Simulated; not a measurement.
# Ga₂O₃: what the fields show

Input file:

```
crystal:
  lattice:
    - [6.0244628552, -1.4980265382, 0.0]
    - [6.0244628552, 1.4980265382, 0.0]
    - [-1.36725702, 0.0, 5.5539182113]
  atoms:
    - { symbol: Ga, position: [0.0911834302, 0.0911834302, 0.7953106212] }
    - { symbol: Ga, position: [0.9088165698, 0.9088165698, 0.2046893788] }
    - { symbol: Ga, position: [0.6595089011, 0.6595089011, 0.3127353835] }
    - { symbol: Ga, position: [0.3404910989, 0.3404910989, 0.6872646165] }
    - { symbol: O, position: [0.1689536918, 0.1689536918, 0.1084336113] }
    - { symbol: O, position: [0.8310463082, 0.8310463082, 0.8915663887] }
    - { symbol: O, position: [0.1722026851, 0.1722026851, 0.5603134499] }
    - { symbol: O, position: [0.8277973149, 0.8277973149, 0.4396865501] }
    - { symbol: O, position: [0.4967068029, 0.4967068029, 0.2537035306] }
    - { symbol: O, position: [0.5032931971, 0.5032931971, 0.7462964694] }
kpoints:
  mp_grid: { grid: [10, 10, 6] }
scf:
  occupations: { method: fermi_dirac, width: 0.02 }
hamiltonian:
  xc: pbe
  pseudopotentials: { kind: paw, frozen_core: stored }
output:
  forces: true
  stress: true
  populations: true
  efg: { quadrupole_moments_barn: { Ga: 0.107, O: -0.02558 } }
  write_density: true
  write_potential: true
  elf: true
  volumetric_format: npy
relax:
  f_tol: 0.02
  max_steps: 60
```

Command:

```sh
dft run input.yaml --threads 4 --pin off --max-ram 8192MiB --backend cpu --events-out ev --progress --plain --runs-dir out
```

Below, planes, directions and counts refer to the conventional cell (a = 12.05 Å, b = 3.00 Å, c = 5.72 Å, α = 90.00°, β = 103.83°, γ = 90.00°).

The fields are those of the relaxed geometry.

Space group C2/m; computed pressure about 17 GPa in this cell.

All numbers below come from DFT, PBE, plane-wave PAW, default files, scalar-relativistic, frozen cores.

In a PAW calculation such maps are meaningful between the atoms, not at the nuclei.

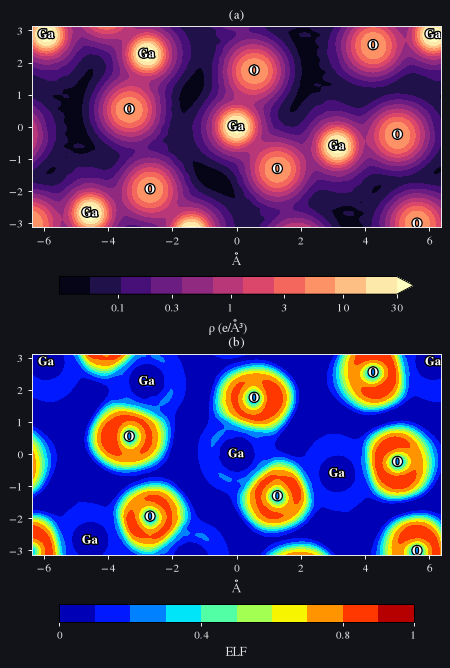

Figure 1. (a) valence charge density (pseudo); (b) ELF on the (010) plane of the conventional cell.

**Read the bonding off the picture.**

- The section cuts through Ga and O sites.
- Ga–O (1.82 Å): the density is about 0.89 e/Å³ at the midpoint; the ELF peaks at about 0.80 in the valence shell of O, 0.6 Å from its nucleus, and is about 0.40 at the midpoint.
- Ga–O (1.91 Å): the density is about 0.71 e/Å³ at the midpoint; the ELF peaks at about 0.85 in the valence shell of O, 0.6 Å from its nucleus, and is about 0.35 at the midpoint.
- Ga–O (2.00 Å): the density is about 0.6 e/Å³ at the midpoint; the ELF peaks at about 0.85 in the valence shell of O, 0.6 Å from its nucleus, and is about 0.30 at the midpoint.
- Between the atoms the lowest density in this plane is 0.03 e/Å³.
- The ELF also peaks beside O, away from the bonds: lone-pair regions.

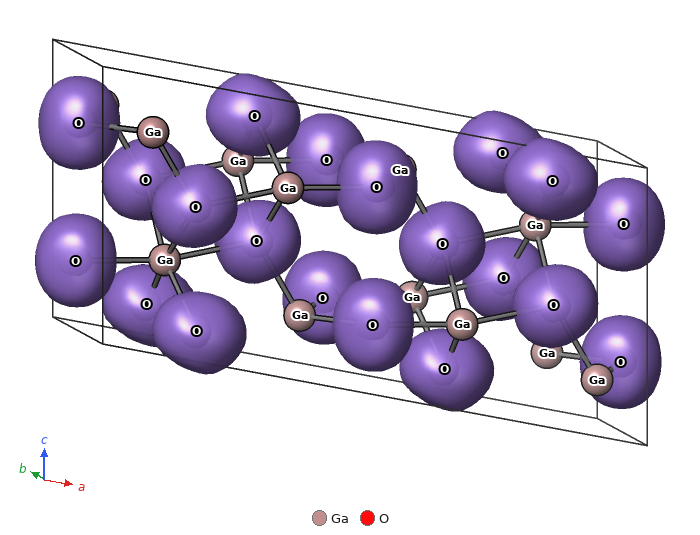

Figure 2. Isosurface of the electron localisation function at 0.65 (purple), seen slightly off an axis. Only the valence region is drawn (cores and ρ < 0.01 e/Å³ removed). Sticks mark near contacts.

**Where are the electrons localised?**

At this value the surface marks out twelve regions wrapped around O (the valence shell of each), counted in one cell of 20 atoms. Any copies at cell faces, edges or corners count once.

**Metal or insulator at this level of theory?**

It is gapped, with a Kohn–Sham gap of 2.7 eV on the k-point mesh (the band edges may lie off the mesh, which would make the gap smaller).

Time and hardware: the run behind this (10 atoms in its input) took 43 s of wall time on 4 threads of Intel Xeon 6975P-C (Granite Rapids), with a peak memory of 1.1 GiB. The host was shared with other jobs. The program was a development build.
